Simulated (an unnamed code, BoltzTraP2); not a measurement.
# CdTe: gap and masses at several levels of theory

Wanted: gap, extrema and masses of CdTe under several levels of theory at one cell.

Main program and level: unnamed code; DFT LDA, scalar-relativistic, plane waves, PAW, in the first sound run; inputs show where later runs differ.

The database entry behind the starting cell differs from later determinations by our own check (an axis about 1.1 % short against later determinations), so it need not match the best structure at ambient conditions.

### 1. Set-up

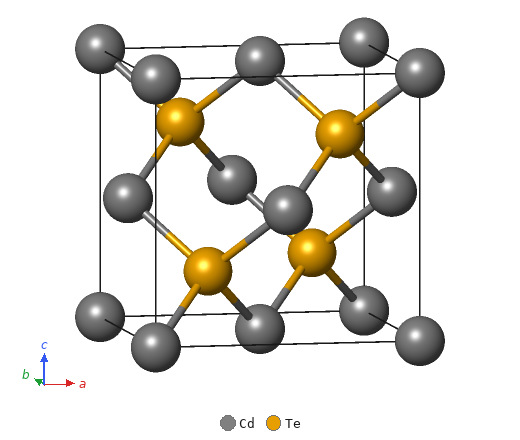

The cell as given, slightly off an axis (cadmium grey, tellurium orange). This picture shows the conventional cell, with its axes. Bonds to atoms that aren't drawn are left out. Some periodic images of atoms are drawn too.

As a file:

```cif
data_structure
_symmetry_space_group_name_H-M 'P 1'
_symmetry_Int_Tables_number 1
_cell_length_a 4.5326
_cell_length_b 4.5326
_cell_length_c 4.5326
_cell_angle_alpha 60.000
_cell_angle_beta 60.000
_cell_angle_gamma 60.000
_cell_volume 65.84
loop_
_atom_site_label
_atom_site_type_symbol
_atom_site_fract_x
_atom_site_fract_y
_atom_site_fract_z
_atom_site_occupancy
Cd1 Cd 0.00000 0.00000 0.00000 1
Te2 Te 0.75000 0.75000 0.75000 1
```

### 2. The cell as tabulated

The cell keeps its given size, so that the results do not carry the functional's error in volume. Symmetry or small forces leave the ions in place.

Input file input.yaml:

```yaml
crystal:
  lattice:
    - [0.0, 3.205, 3.205]
    - [3.205, 0.0, 3.205]
    - [3.205, 3.205, 0.0]
  atoms:
    - { symbol: Cd, position: [0.0, 0.0, 0.0] }
    - { symbol: Te, position: [0.75, 0.75, 0.75] }
kpoints:
  mp_grid: { grid: [8, 8, 8] }
hamiltonian:
  xc: lda
scf:
  occupations: { method: gaussian, width: 0.02 }
output:
  forces: true
  stress: true
  eigenvalues: true
  populations: true
  write_density: true
  write_potential: true
  elf: true
  volumetric_format: npy
```

The run is started by

```sh
dft run input.yaml --threads 4 --pin off --max-ram 9216MiB --backend cpu --events-out ev --progress --plain --runs-dir out
```

Numbers of over 12 decimals in the logs are rounded to 6 here.

Output:

```text
Engine: dft, x86_64-unknown-linux-gnu
Pseudopotentials: kind: paw
Pseudopotential: Cd, paw, valence charge 20, recommended cutoff 420 eV (normal), Cd.paw
Pseudopotential: Te, paw, valence charge 16, recommended cutoff 420 eV (normal), Te.paw
Functional definition: SPW92
  exchange = slater_x
  correlation = pw_c
Crystal: 2 atoms, lattice volume = 65.844 Å³
Basis set: ecut = 420 eV, 1243 PW (Γ)
[...]
k-point 1: bands = [... 14 lower, -0.4796, 6.2999, 7.4679, 7.4679, 9.1662, 12.0974, 12.3545, 12.3545]
  k-point 2: bands = [... 14 lower, -0.4793, 4.7339, 7.1543, 7.1543, 9.4829, 12.7061, 12.7061, 12.8883]
  k-point 28: bands = [... 14 lower, 0.1230, 3.1990, 5.1350, 5.2441, 11.8848, 12.1763, 13.0839, 13.7997]
--- Löwdin populations: 2 sites ---
  site symbol       q [e]
     0     Cd     18.8666
     1     Te     16.9036
  spilling = 0.006385 (of n_electrons = 36.000000)
[key lines of the parts left out:]
SCF converged after 6 iterations
Free energy (F): -14945.810887 eV
Fermi energy:    7.923193 eV
P = ⅓ Tr σ = -0.0286 GPa (-0.286 kbar)
```

It took 0.98 s on 4 threads of Intel Xeon Platinum 8488C (Sapphire Rapids), shared host; peak memory 0.45 GiB.

This step gave:

| Property | Result |
| --- | --- |
| free energy | -14945.8109 eV |
| pressure | -0.02861 GPa |
| energy per atom | -7472.9054 eV |
| volume per atom | 32.92 Å³ |
| VBM k | 0, 0, 0 |
| CBM k | 0, 0, 0 |
| gap on the ground-state mesh | 0.6112 eV |
| direct gap on the ground-state mesh | 0.6112 eV |

At this level the gap is 0.61 eV on the k-mesh of the self-consistent run, which can miss the band edges.

### 3. Effective masses

Central differences along 13 directions give the curvature at each extremum. Two step lengths are used, which the caption names.

input.yaml, the sections that differ from step 2:

```yaml
scf:
  occupations: { method: gaussian, width: 0.01 }
  n_extra_bands: 8
output:
  eigenvalues: true
  eigenstates:
    kpoints:
      - [0.0, 0.0, 0.0]
      - [0.0, 0.004080733, 0.004080733]
      - [0.004080733, 0.0, 0.004080733]
      - [0.004080733, 0.004080733, 0.0]
      - [0.002885514, 0.002885514, 0.005771028]
      - [-0.002885514, 0.002885514, 0.0]
      - [0.002885514, 0.005771028, 0.002885514]
      - [-0.002885514, 0.0, 0.002885514]
      [... 98 more points cut here ...]
checkpoint:
  read: start.run
  write: ck
  compress: false
  write_wavefunctions: false
  write_every: 100000
# crystal, kpoints, hamiltonian: as in step 2
```

Output:

```text
[...]
Crystal: 2 atoms, lattice volume = 65.844 Å³
Basis set: ecut = 420 eV, 1243 PW (Γ)
Bands: 26, of which v1, the nominal top of the filled ones, is band 18 counted from 1 (17 counted from 0)
Symmetry: 24 space group operations
[...]
k-points: 29 of 512 (time reversal used)
[...]
--- Band table (eV; the first three rows and the last of 29) ---
  k-point 0: bands = [... 14 lower, -0.4786, 7.6172, 7.6172, 7.6172, 8.2284, 12.1318, 12.1318, 12.1318, ... 4 higher]
  k-point 1: bands = [... 14 lower, -0.4798, 6.2999, 7.4679, 7.4679, 9.1662, 12.0974, 12.3545, 12.3545, ... 4 higher]
  k-point 2: bands = [... 14 lower, -0.4795, 4.7339, 7.1543, 7.1543, 9.4829, 12.7061, 12.7061, 12.8883, ... 4 higher]
  k-point 28: bands = [... 14 lower, 0.1228, 3.1990, 5.1350, 5.2441, 11.8848, 12.1763, 13.0839, 13.7997, ... 4 higher]
[key lines of the parts left out:]
SCF converged after 2 iterations
Free energy (F): -14945.810887 eV
Fermi energy:    7.922928 eV
```

It took 2.5 s on 4 threads; peak memory 0.43 GiB; 9 s of CPU time.

Numbers from this step:

```yaml
gap: 0.6112 eV
least_direct_gap_at_the_extrema: 0.6112 eV
```

Principal masses from central differences at 0.008 and 0.03 1/Å; none where several bands meet, where no mass tensor could be fitted or where the gap at the point is too small for a parabola. Band extrema:

| band | point | k1 | k2 | k3 | valleys in the zone | degeneracy | E - E_VBM (eV) | direct gap there (eV) | m1 (m_e) | m2 (m_e) | m3 (m_e) | DOS mass of one valley (m_e) | conductivity mass (m_e) | non-parabolicity (1/eV) |
| --- | --- | --- | --- | --- | --- | --- | --- | --- | --- | --- | --- | --- | --- | --- |
| conduction | Γ | 0 | 0 | 0 | 1 | 1 | 0.6112 | 0.6112 | 0.0501 | 0.0501 | 0.0501 | 0.0501 | 0.0501 | 1.6 |
| valence | Γ | 0 | 0 | 0 | 1 | 3 | 0 | 0.6112 | - | - | - | - | - | - |

The refined gap is 0.611 eV, within a few meV of the value on the ground-state mesh. The valence top is threefold here, which spin–orbit coupling would split.

### 4. Ground state, PBE with spin–orbit coupling

This step: DFT PBE, spin-orbit coupling, plane waves, PAW (unnamed code).

input.yaml, the sections that differ from step 3:

```yaml
hamiltonian:
  xc: pbe
  pseudopotentials: { kind: paw_fr }
scf:
  occupations: { method: gaussian, width: 0.01 }
output:
  forces: true
  stress: true
  eigenvalues: true
  populations: true
magnetization:
  noncollinear: true
  spin_orbit: true
# crystal, kpoints: as in step 3
# checkpoint: removed
```

Output:

```text
[...]
non-collinear run that drives no moment, with spin-orbit: no starting moment large enough to seed its density (crystal.atoms[].spin), no starting occupations that ask for one, no magnetisation constraint and no magnetic field, so the semilocal B_xc is pinned to zero
Crystal: 2 atoms, lattice volume = 65.844 Å³
[...]
k-point 2: bands = [... 32 lower, 7.2069, 7.2069, 7.7322, 7.7525, 9.9895, 9.9895, 12.9849, 12.9849, ... 4 higher]
  k-point 28: bands = [... 32 lower, 5.1839, 5.6428, 5.6428, 5.6669, 12.0719, 12.4791, 12.6056, 12.6690, ... 4 higher]
--- Löwdin populations: 2 sites ---
  site symbol       q [e]
     0     Cd     18.8476
     1     Te     16.9289
  spilling = 0.006208 (of n_electrons = 36.000000)
[key lines of the parts left out:]
SCF converged after 7 iterations
Magnetization: |M| = 0.0000 μB,  M = (+0.0000, +0.0000, +0.0000) μB
Free energy (F): -15240.659736 eV
Fermi energy:    8.517030 eV
P = ⅓ Tr σ = 4.2411 GPa (42.411 kbar)
```

Run time: 3.8 s. Hardware: 4 threads; peak memory 0.71 GiB.

Numbers from this step:

```
free energy                         : -15240.6597 eV
pressure                            : 4.241 GPa
energy per atom                     : -7620.3299 eV
gap on the ground-state mesh        : 0.6024 eV
direct gap on the ground-state mesh : 0.6024 eV
```

Between step 2 and this run (PBE spin-orbit and smearing width 0.01 eV) the value for the gap on the ground-state mesh moves from 0.611 eV to 0.602 eV.

### 5. Effective masses, PBE with spin–orbit coupling

input.yaml, the sections that differ from step 4:

```yaml
scf:
  occupations: { method: gaussian, width: 0.01 }
  n_extra_bands: 16
output:
  eigenvalues: true
  eigenstates:
    kpoints:
      - [0.0, 0.0, 0.0]
      - [0.0, 0.004080733, 0.004080733]
      - [0.004080733, 0.0, 0.004080733]
      - [0.004080733, 0.004080733, 0.0]
      - [0.002885514, 0.002885514, 0.005771028]
      - [-0.002885514, 0.002885514, 0.0]
      - [0.002885514, 0.005771028, 0.002885514]
      - [-0.002885514, 0.0, 0.002885514]
      [... 151 more points cut here ...]
checkpoint:
  read: start.run
  write: ck
  compress: false
  write_wavefunctions: false
  write_every: 100000
# crystal, kpoints, hamiltonian, magnetization: as in step 4
```

Output:

```text
[...]
k-point 0: bands = [... 32 lower, 8.2158, 8.2158, 8.2158, 8.2158, 8.8182, 8.8182, 12.2916, 12.2916, ... 12 higher]
  k-point 1: bands = [... 32 lower, 7.5714, 7.5714, 8.0546, 8.0703, 9.6940, 9.6940, 12.4721, 12.4721, ... 12 higher]
  k-point 2: bands = [... 32 lower, 7.2069, 7.2069, 7.7322, 7.7526, 9.9896, 9.9896, 12.9849, 12.9849, ... 12 higher]
  k-point 28: bands = [... 32 lower, 5.1839, 5.6428, 5.6429, 5.6669, 12.0720, 12.4791, 12.6056, 12.6691, ... 12 higher]
[key lines of the parts left out:]
SCF converged after 3 iterations
Magnetization: |M| = 0.0000 μB,  M = (+0.0000, +0.0000, +0.0000) μB
Free energy (F): -15240.659741 eV
Fermi energy:    8.517060 eV
```

Run time: 17 s. Hardware: 4 threads; peak memory 0.89 GiB.

Numbers from this step:

| Property | Result |
| --- | --- |
| gap | 0.6024 eV |
| valence splittings | 0.8651 eV below the top, at the valence-band maximum |
| split-off energy at Γ | 0.8651 eV |
| least direct gap at the extrema | 0.6024 eV |

Principal masses from central differences at 0.008 and 0.03 1/Å; none where several bands meet, where no mass tensor could be fitted or where the gap at the point is too small for a parabola. Band extrema:

| band | point | k1 | k2 | k3 | valleys in the zone | degeneracy | E - E_VBM (eV) | direct gap there (eV) | m1 (m_e) | m2 (m_e) | m3 (m_e) | DOS mass of one valley (m_e) | conductivity mass (m_e) | non-parabolicity (1/eV) |
| --- | --- | --- | --- | --- | --- | --- | --- | --- | --- | --- | --- | --- | --- | --- |
| conduction | Γ | 0 | 0 | 0 | 1 | 2 | 0.6024 | 0.6024 | 0.0594 | 0.0594 | 0.0594 | 0.0594 | 0.0594 | 1.5 |
| conduction | L | 0 | 0 | -0.5 | 4 | 2 | 1.581 | 2.43 | 0.159 | 0.159 | 2.49 | 0.398 | 0.231 | - |
| valence | Γ | 0 | 0 | 0 | 1 | 4 | 0 | 0.6024 | - | - | - | - | - | - |

The gap goes from 0.61 eV at the first level to 0.60 eV.

### 6. Self-consistent run, BLYP

This step: DFT BLYP, scalar-relativistic, plane waves, PAW (unnamed code).

input.yaml, the sections that differ from step 5:

```yaml
hamiltonian:
  xc: blyp
scf:
  occupations: { method: gaussian, width: 0.01 }
output:
  forces: true
  stress: true
  eigenvalues: true
  populations: true
# crystal, kpoints: as in step 5
# magnetization: removed
# checkpoint: removed
```

Output:

```text
[...]
Crystal: 2 atoms, lattice volume = 65.844 Å³
Basis set: ecut = 420 eV, 1243 PW (Γ), exchange–correlation on 64×64×64 points (8 copies of the dense FFT grid, shifted against one another)
Bands: 22, of which v1, the nominal top of the filled ones, is band 18 counted from 1 (17 counted from 0)
Symmetry: 24 space group operations
[...]
k-points: 29 of 512 (time reversal used)
[...]
k-point 1: bands = [... 14 lower, 0.1562, 7.0680, 8.1814, 8.1814, 9.9935, 12.9762, 13.1769, 13.1769]
  k-point 2: bands = [... 14 lower, 0.1566, 5.5152, 7.8756, 7.8756, 10.3252, 13.5267, 13.5267, 13.8069]
  k-point 28: bands = [... 14 lower, 0.7664, 3.9808, 5.9186, 6.0354, 12.6177, 13.1157, 13.9659, 14.7753]
--- Löwdin populations: 2 sites ---
  site symbol       q [e]
     0     Cd     18.8572
     1     Te     16.9268
  spilling = 0.006000 (of n_electrons = 36.000000)
[key lines of the parts left out:]
SCF converged after 6 iterations
Free energy (F): -15268.159965 eV
Fermi energy:    8.717146 eV
P = ⅓ Tr σ = 6.9168 GPa (69.168 kbar)
```

Run time: 1 s. Hardware: 4 threads; peak memory 0.46 GiB; 3.2 s of CPU time.

Numbers from this step:

- free energy: -15268.1600 eV
- pressure: 6.917 GPa
- energy per atom: -7634.0800 eV
- gap on the ground-state mesh: 0.7819 eV
- direct gap on the ground-state mesh: 0.7819 eV

Between step 2 and this run (BLYP and smearing width 0.01 eV) the value for the gap on the ground-state mesh moves from 0.611 eV to 0.782 eV.

### 7. Curvature at the band edges, BLYP

The geometry of step 3 again, with the functional changed.

input.yaml, the sections that differ from step 6:

```yaml
scf:
  occupations: { method: gaussian, width: 0.01 }
  n_extra_bands: 8
output:
  eigenvalues: true
  eigenstates:
    kpoints:
      - [0.0, 0.0, 0.0]
      - [0.0, 0.004080733, 0.004080733]
      - [0.004080733, 0.0, 0.004080733]
      - [0.004080733, 0.004080733, 0.0]
      - [0.002885514, 0.002885514, 0.005771028]
      - [-0.002885514, 0.002885514, 0.0]
      - [0.002885514, 0.005771028, 0.002885514]
      - [-0.002885514, 0.0, 0.002885514]
      [... 98 more points cut here ...]
checkpoint:
  read: start.run
  write: ck
  compress: false
  write_wavefunctions: false
  write_every: 100000
# crystal, kpoints, hamiltonian: as in step 6
```

Total energies of two functionals don't compare.

Output:

```text
[...]
Crystal: 2 atoms, lattice volume = 65.844 Å³
Basis set: ecut = 420 eV, 1243 PW (Γ), exchange–correlation on 64×64×64 points (8 copies of the dense FFT grid, shifted against one another)
Bands: 26, of which v1, the nominal top of the filled ones, is band 18 counted from 1 (17 counted from 0)
Symmetry: 24 space group operations
[...]
k-points: 29 of 512 (time reversal used)
[...]
--- Band table (eV; the first three rows and the last of 29) ---
  k-point 0: bands = [... 14 lower, 0.1571, 8.3261, 8.3261, 8.3261, 9.1080, 12.9595, 12.9595, 12.9595, ... 4 higher]
  k-point 1: bands = [... 14 lower, 0.1561, 7.0680, 8.1814, 8.1814, 9.9935, 12.9762, 13.1769, 13.1769, ... 4 higher]
  k-point 2: bands = [... 14 lower, 0.1565, 5.5152, 7.8755, 7.8755, 10.3252, 13.5267, 13.5267, 13.8068, ... 4 higher]
  k-point 28: bands = [... 14 lower, 0.7662, 3.9808, 5.9186, 6.0354, 12.6177, 13.1157, 13.9659, 14.7753, ... 4 higher]
[key lines of the parts left out:]
SCF converged after 2 iterations
Free energy (F): -15268.159965 eV
Fermi energy:    8.717125 eV
```

The job ended after 2.5 s (4 threads; peak memory 0.45 GiB).

Numbers from this step:

| Quantity | Value |
| --- | --- |
| gap | 0.7819 eV |
| least direct gap at the extrema | 0.7819 eV |

Principal masses from central differences at 0.008 and 0.03 1/Å; none where several bands meet, where no mass tensor could be fitted or where the gap at the point is too small for a parabola. Band extrema:

| band | point | k1 | k2 | k3 | valleys in the zone | degeneracy | E - E_VBM (eV) | direct gap there (eV) | m1 (m_e) | m2 (m_e) | m3 (m_e) | DOS mass of one valley (m_e) | conductivity mass (m_e) | non-parabolicity (1/eV) |
| --- | --- | --- | --- | --- | --- | --- | --- | --- | --- | --- | --- | --- | --- | --- |
| conduction | Γ | 0 | 0 | 0 | 1 | 1 | 0.7819 | 0.7819 | 0.0638 | 0.0638 | 0.0638 | 0.0638 | 0.0638 | 1.3 |
| valence | Γ | 0 | 0 | 0 | 1 | 3 | 0 | 0.7819 | - | - | - | - | - | - |

The gap goes from 0.61 eV at the first level to 0.78 eV.

### 8. Ground state, r2SCAN

The same cell under r2SCAN, with the cutoff that its files recommend.

This step: DFT r2SCAN, scalar-relativistic, plane waves, PAW (unnamed code).

input.yaml, the sections that differ from step 7:

```yaml
hamiltonian:
  xc: r2scan
scf:
  occupations: { method: gaussian, width: 0.01 }
output:
  forces: true
  stress: true
  eigenvalues: true
  populations: true
# crystal, kpoints: as in step 7
# checkpoint: removed
```

Output:

```text
[...]
Crystal: 2 atoms, lattice volume = 65.844 Å³
Basis set: ecut = 500 eV, 1687 PW (Γ), exchange–correlation on 144×144×144 points (64 copies of the dense FFT grid, shifted against one another)
Bands: 22, of which v1, the nominal top of the filled ones, is band 18 counted from 1 (17 counted from 0)
Symmetry: 24 space group operations
[...]
k-point 1: bands = [... 14 lower, -0.7129, 6.5145, 7.5416, 7.5416, 9.8697, 12.6959, 12.9448, 12.9448]
  k-point 2: bands = [... 14 lower, -0.7123, 4.8900, 7.2270, 7.2270, 10.1823, 13.2919, 13.2919, 13.5460]
  k-point 28: bands = [... 14 lower, -0.0455, 3.3178, 5.1740, 5.3081, 12.4814, 12.6327, 13.8329, 14.3979]
--- Löwdin populations: 2 sites ---
  site symbol       q [e]
     0     Cd     18.8093
     1     Te     16.9812
  spilling = 0.005820 (of n_electrons = 36.000000)
[key lines of the parts left out:]
SCF converged after 6 iterations
Free energy (F): -15264.096264 eV
Fermi energy:    8.383401 eV
P = ⅓ Tr σ = 3.2277 GPa (32.277 kbar)
```

It took 1.9 s on 4 threads; peak memory 0.65 GiB; 6.5 s of CPU time.

Numbers from this step:

```yaml
free_energy: -15264.0963 eV
pressure: 3.228 GPa
energy_per_atom: -7632.0481 eV
gap_on_the_ground_state_mesh: 1.387 eV
direct_gap_on_the_ground_state_mesh: 1.387 eV
```

Against step 6 (now r2SCAN and cutoff 500 eV), the gap on the ground-state mesh goes from 0.782 to 1.39 eV and the pressure goes from 6.92 GPa to 3.23 GPa.

### 9. Curvature at the band edges, r2SCAN

input.yaml, the sections that differ from step 8:

```yaml
scf:
  occupations: { method: gaussian, width: 0.01 }
  n_extra_bands: 8
output:
  eigenvalues: true
  eigenstates:
    kpoints:
      - [0.0, 0.0, 0.0]
      - [0.0, 0.004080733, 0.004080733]
      - [0.004080733, 0.0, 0.004080733]
      - [0.004080733, 0.004080733, 0.0]
      - [0.002885514, 0.002885514, 0.005771028]
      - [-0.002885514, 0.002885514, 0.0]
      - [0.002885514, 0.005771028, 0.002885514]
      - [-0.002885514, 0.0, 0.002885514]
      [... 151 more points cut here ...]
checkpoint:
  read: start.run
  write: ck
  compress: false
  write_wavefunctions: false
  write_every: 100000
# crystal, kpoints, hamiltonian: as in step 8
```

Output:

```text
[...]
Crystal: 2 atoms, lattice volume = 65.844 Å³
Basis set: ecut = 500 eV, 1687 PW (Γ), exchange–correlation on 144×144×144 points (64 copies of the dense FFT grid, shifted against one another)
Bands: 26, of which v1, the nominal top of the filled ones, is band 18 counted from 1 (17 counted from 0)
Symmetry: 24 space group operations
[...]
k-points: 29 of 512 (time reversal used)
[...]
--- Band table (eV; the first three rows and the last of 29) ---
  k-point 0: bands = [... 14 lower, -0.7119, 7.6898, 7.6898, 7.6898, 9.0769, 12.7178, 12.7178, 12.7178, ... 4 higher]
  k-point 1: bands = [... 14 lower, -0.7129, 6.5145, 7.5416, 7.5416, 9.8697, 12.6959, 12.9448, 12.9448, ... 4 higher]
  k-point 2: bands = [... 14 lower, -0.7123, 4.8901, 7.2270, 7.2270, 10.1823, 13.2919, 13.2919, 13.5460, ... 4 higher]
  k-point 28: bands = [... 14 lower, -0.0455, 3.3178, 5.1740, 5.3081, 12.4814, 12.6327, 13.8329, 14.3979, ... 4 higher]
[key lines of the parts left out:]
SCF converged after 2 iterations
Free energy (F): -15264.096264 eV
Fermi energy:    8.383405 eV
```

The job ended after 6 s (4 threads; peak memory 0.64 GiB; 23 s of CPU time).

Numbers from this step:

```
gap                             : 1.387 eV
least direct gap at the extrema : 1.387 eV
```

Principal masses from central differences at 0.008 and 0.03 1/Å; none where several bands meet, where no mass tensor could be fitted or where the gap at the point is too small for a parabola. Band extrema:

| band | point | k1 | k2 | k3 | valleys in the zone | degeneracy | E - E_VBM (eV) | direct gap there (eV) | m1 (m_e) | m2 (m_e) | m3 (m_e) | DOS mass of one valley (m_e) | conductivity mass (m_e) | non-parabolicity (1/eV) |
| --- | --- | --- | --- | --- | --- | --- | --- | --- | --- | --- | --- | --- | --- | --- |
| conduction | Γ | 0 | 0 | 0 | 1 | 1 | 1.387 | 1.387 | 0.0991 | 0.0991 | 0.0991 | 0.0991 | 0.0991 | 0.81 |
| conduction | L | 0 | 0 | -0.5 | 4 | 1 | 2.281 | 3.12 | 0.164 | 0.164 | 2.13 | 0.385 | 0.237 | - |
| valence | Γ | 0 | 0 | 0 | 1 | 3 | 0 | 1.387 | - | - | - | - | - | - |

The gap goes from 0.61 eV at the first level to 1.39 eV.

(Part 1 of 2 ends here.)

[Launcher and loader lines and one remark on files are left out of these logs.]

[Logs are printed without paths, hosts, clocks, repeated set-up lines and the standing remarks that a program may print on its own settings, such as how far it seeks lower states.]

[Hosts, paths, dates, database ids (printed as entryN), source tags and the programs' standing remarks are cut or masked in the printed files.]
